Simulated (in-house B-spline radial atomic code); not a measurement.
**Mn⁵⁺: ionisation energy by several methods**

How far do functionals differ on the ionisation energy of Mn⁵⁺? Each run solves Mn⁵⁺ and then the next ion ([Ar] 3d1).

Method: non-relativistic, several functionals, spin-polarised; spherical all-electron atom at the radial basis limit. Code: in-house B-spline radial atomic code version 1.

### Step 1. Starting point

* element: manganese (Z = 25)
* charge: +5
* electrons: 20
* configuration: [Ar] 3d2
* nucleus: point

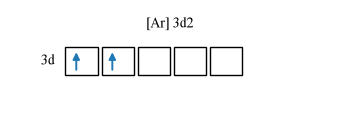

Outer shells as boxes.

Where spins are not typed, each open shell is filled with up spins first.

### Step 2. PW91, a GGA

Input settings:

```ini
Z = 25
electrons = 20.0
configuration = [Ar] 3d2
hamiltonian = nr
method = pw91,pw91
spin_polarised = True
```

### Step 3. BP86, a GGA

Input settings:

```ini
Z = 25
electrons = 20.0
configuration = [Ar] 3d2
hamiltonian = nr
method = b88,p86
spin_polarised = True
```

### Step 4. revTPSS, a meta-GGA

Input settings:

```ini
Z = 25
electrons = 20.0
configuration = [Ar] 3d2
hamiltonian = nr
method = revtpss,revtpss
spin_polarised = True
```

### Step 5. BLYP, a GGA

Input settings:

```ini
Z = 25
electrons = 20.0
configuration = [Ar] 3d2
hamiltonian = nr
method = b88,lyp
spin_polarised = True
```

### Step 6. PBEsol, a GGA

Input settings:

```ini
Z = 25
electrons = 20.0
configuration = [Ar] 3d2
hamiltonian = nr
method = pbesol
spin_polarised = True
```

### Step 7. RPBE, a GGA

Input settings:

```ini
Z = 25
electrons = 20.0
configuration = [Ar] 3d2
hamiltonian = nr
method = rpbe,pbe
spin_polarised = True
```

### Step 8. OLYP, a GGA

Input settings:

```ini
Z = 25
electrons = 20.0
configuration = [Ar] 3d2
hamiltonian = nr
method = optx,lyp
spin_polarised = True
```

### Step 9. TPSS, a meta-GGA

Input settings:

```ini
Z = 25
electrons = 20.0
configuration = [Ar] 3d2
hamiltonian = nr
method = tpss,tpss
spin_polarised = True
```

### Step 10. exchange-only LDA

Input settings:

```ini
Z = 25
electrons = 20.0
configuration = [Ar] 3d2
hamiltonian = nr
method = lda,
spin_polarised = True
```

Before running: The tabulated ionisation energy is 95.604 ± 0.025 eV (measured; NIST Atomic Spectra Database). What does each method give, and which comes nearest?

As calculated:

| method | rung | total energy (hartree) | ΔSCF (eV) | −ε highest (eV) | ΔSCF less tabulated (eV) |
| --- | --- | --- | --- | --- | --- |
| exchange-only LDA | LDA | -1140.0368 | 94.128 | 82.637 (3d up) | -1.476 |
| PW91 | GGA | -1144.3149 | 95.808 | 84.251 (3d up) | +0.204 |
| BP86 | GGA | -1144.4050 | 95.703 | 84.145 (3d up) | +0.099 |
| BLYP | GGA | -1144.3178 | 95.611 | 84.049 (3d up) | +0.007 |
| PBEsol | GGA | -1142.9099 | 95.631 | 84.085 (3d up) | +0.027 |
| RPBE | GGA | -1144.2193 | 95.593 | 84.052 (3d up) | -0.011 |
| OLYP | GGA | -1144.4940 | 96.130 | 84.575 (3d up) | +0.526 |
| revTPSS | meta-GGA | -1143.9678 | 95.321 | 83.828 (3d up) | -0.283 |
| TPSS | meta-GGA | -1144.3095 | 95.476 | 83.960 (3d up) | -0.128 |

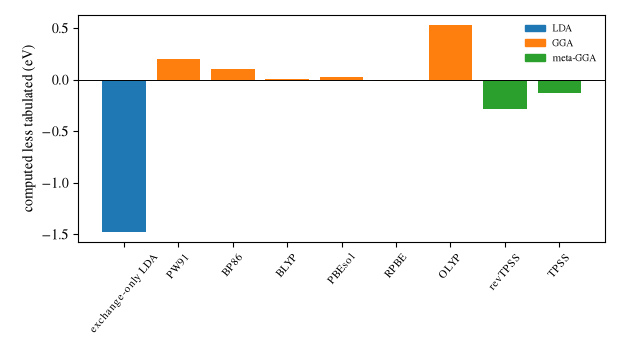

Error of each method against the tabulated value; one colour a rung.

**Reading.** The tabulated ionisation energy is 95.604 ± 0.025 eV (measured; NIST Atomic Spectra Database). BLYP comes nearest (+0.007 eV) and exchange-only LDA is farthest (-1.476 eV, 1.5 %). These runs lack relativity altogether, which can outweigh the gaps between the methods, so the nearest may be so by luck. Open shells are averaged (over orientations, and over spins where the run is restricted), while tables refer to the lowest levels. For the semilocal functionals minus the highest level recovers only 88 % of their own ΔSCF value, a mark of self-interaction.

Members of this set that are not shown: 12 used exact exchange with fractional occupations of an open shell, which is unsound here.

**Sources of the measured values.**

NIST Atomic Spectra Database reports: ionisation energy of Mn⁵⁺ 95.604 ± 0.025 eV.

Time and hardware: 9 timed runs behind this needed 0.1 to 0.3 s of wall time each (median 0.12 s), on one thread (processor not recorded).
